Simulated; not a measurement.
# Cu (P6_3/mmc): calculation of the elastic constants from a Python script

Aim: a calculation of the elastic constants, for Cu (P6_3/mmc), run from a script.

Computed with an electronic-structure code, driven from Python. Level of theory: DFT LDA, plane waves, PAW.

**1. Starting point**

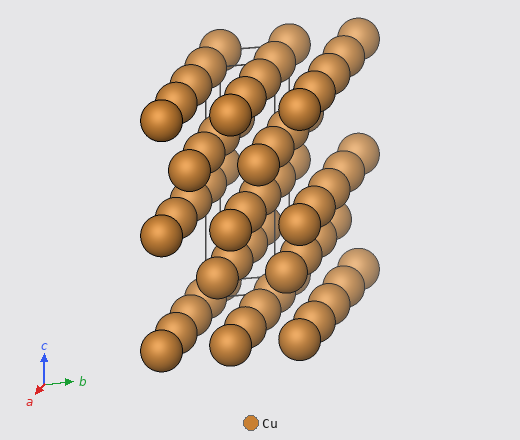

The starting structure, viewed slightly off an axis; copper orange. 4×2×1 cells are drawn. Atoms on cell faces are repeated.

No structure file is read: the coordinates are typed or built in the script.

**2. The code**

elastic_cu.py reads:

```python
# -*- coding: utf-8 -*-
"""Elastic constants of Cu."""

import warnings

import dft as az
import numpy as np

warnings.simplefilter("ignore", az.DeckWarning)

crystal = (
    az.Lattice.of([2.53076403, 0.0, 0.0], [-1.26538201, 2.19170594, 0.0], [0.0, 0.0, 8.26181508])
    .atom("Cu", [0.0, 0.0, 0.0])
    .atom("Cu", [1 / 3, 2 / 3, 0.25])
    .atom("Cu", [0.0, 0.0, 0.5])
    .atom("Cu", [2 / 3, 1 / 3, 0.75])
)

base = (
    crystal.calculation()
    .functional("lda")
    .pseudopotentials("paw")
    .occupations("fermi_dirac")
    .scf(tolerance=1e-09)
    .kpoints(20, 20, 6)
)
outcome = base.elastic("clamped_ion").run(threads=1, backend="cpu")
elastic = outcome.elastic

print("C_ij (GPa), Voigt order xx yy zz yz xz xy")
for row in elastic.c_gpa:
    print(" ".join(f"{value:8.1f}" for value in row))
print("smallest eigenvalue of C:", round(elastic.stability.min_eigenvalue_gpa, 1), "GPa; tensor positive definite:", elastic.stability.min_eigenvalue_gpa > 0)
# averaged moduli need a positive definite tensor
if elastic.stability.min_eigenvalue_gpa > 0:
    for name, value in elastic.moduli.to_plain().items():
        print(f"{name:14s} {value:9.3f}")
```

**3. The input behind the calls**

The engine receives this input:

```yaml
crystal:
  lattice:
    - [2.53076403, 0.0, 0.0]
    - [-1.26538201, 2.19170594, 0.0]
    - [0.0, 0.0, 8.26181508]
  atoms:
    - { symbol: Cu, position: [0.0, 0.0, 0.0] }
    - { symbol: Cu, position: [0.3333333333333333, 0.6666666666666666, 0.25] }
    - { symbol: Cu, position: [0.0, 0.0, 0.5] }
    - { symbol: Cu, position: [0.6666666666666666, 0.3333333333333333, 0.75] }
kpoints:
  mp_grid:
    grid: [20, 20, 6]
hamiltonian:
  xc: lda
  pseudopotentials:
    kind: paw
scf:
  convergence:
    dr2_threshold: 1.0e-09
  occupations:
    method: fermi_dirac
elastic:
  mode: clamped_ion
```

**4. Launch**

Launch:

```bash
python elastic_cu.py
```

Log:

```text
C_ij (GPa), Voigt order xx yy zz yz xz xy
   234.9    110.4     89.2      0.0      0.0      0.0
   110.4    234.9     89.2      0.0      0.0      0.0
    89.5     89.5    257.4      0.0      0.0      0.0
    -0.0      0.0     -0.0     38.9      0.0      0.0
     0.0     -0.0     -0.0     -0.0     38.9     -0.0
     0.0     -0.0     -0.0     -0.0     -0.0     62.2
smallest eigenvalue of C: 38.9 GPa; tensor positive definite: True
k_voigt_gpa      145.019
k_reuss_gpa      145.018
k_hill_gpa       145.019
g_voigt_gpa       57.217
g_reuss_gpa       52.374
g_hill_gpa        54.795
youngs_gpa       145.998
poisson            0.332
```

Wall time 6.4 min (1 thread of Arm Neoverse V1, shared host); peak memory 1.3 GiB.

A comment line of the script is reworded here; the code is as run.

**5. The run's own record**

From the engine's report, whether the script printed it or not:

```tsv
item	value
SCF cycles in all	57
k-points solved	176
plane waves	909
bands	46
valence electrons	76
free energy (eV)	-26222.82360
Fermi level (eV)	16.985
lowest empty less highest filled level on the mesh, by band count (eV)	-4.880
pressure (GPa; positive when compressed)	-8.35
```

**6. Elastic constants**

C in GPa, Voigt order xx yy zz yz xz xy:

```
234.9 110.4  89.2   0.0   0.0   0.0
110.4 234.9  89.2   0.0   0.0   0.0
 89.5  89.5 257.4   0.0   0.0   0.0
  0.0   0.0   0.0  38.9   0.0   0.0
  0.0   0.0   0.0   0.0  38.9   0.0
  0.0   0.0   0.0   0.0   0.0  62.2
```

Its eigenvalues (GPa): 38.9, 38.9, 62.2, 124.5, 167.6, 435.1.

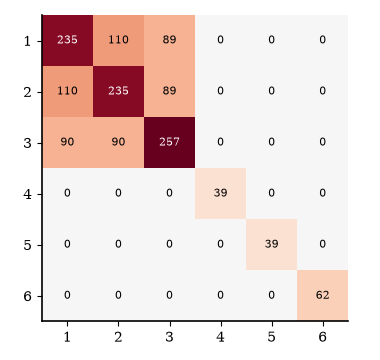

The elastic tensor in GPa as a map.

**7. Outcome**

| quantity | value |
| --- | --- |
| free energy | -26222.8236 eV (-6555.7059 eV/atom) |
| gap on the mesh | none |
| pressure | -8.35 GPa |
| largest force | 0.000 eV/Å |
| bulk modulus (Hill) | 145.0 GPa |
| shear modulus (Hill) | 54.8 GPa |
| least eigenvalue of C | 38.9 GPa |

**Reading.** All eigenvalues of C are positive, so the cell resists every small strain. The ratio K/G is 2.65, on the ductile side of Pugh's 1.75. The unstrained cell carries a stress of up to 8.5 GPa, so these aren't the constants at zero pressure. The mesh shows no gap. The pressure of -8.3 GPa means that the cell would shrink if relaxed at this level. All forces vanish by symmetry. The cell isn't relaxed first, so the values belong to this volume. A positive definite tensor excludes instabilities under uniform strain alone; phonons elsewhere in the zone can still be imaginary. The program warned that this SCF threshold is loose for forces or stresses. These are clamped-ion constants: where atoms have free coordinates under strain, the relaxed-ion ones can be far smaller or negative, so this tensor doesn't settle whether the crystal is stable. At these settings the cell as given stands under about -8 GPa, so it isn't at this functional's equilibrium volume. This isn't the structure that Cu takes at ambient conditions. Shear constants of a metal converge slowly with the k-point mesh and can be wrong in sign on a coarse one; the constants belong to the cell that was strained. Whether this is the phase that is stable at ambient conditions was not tested.
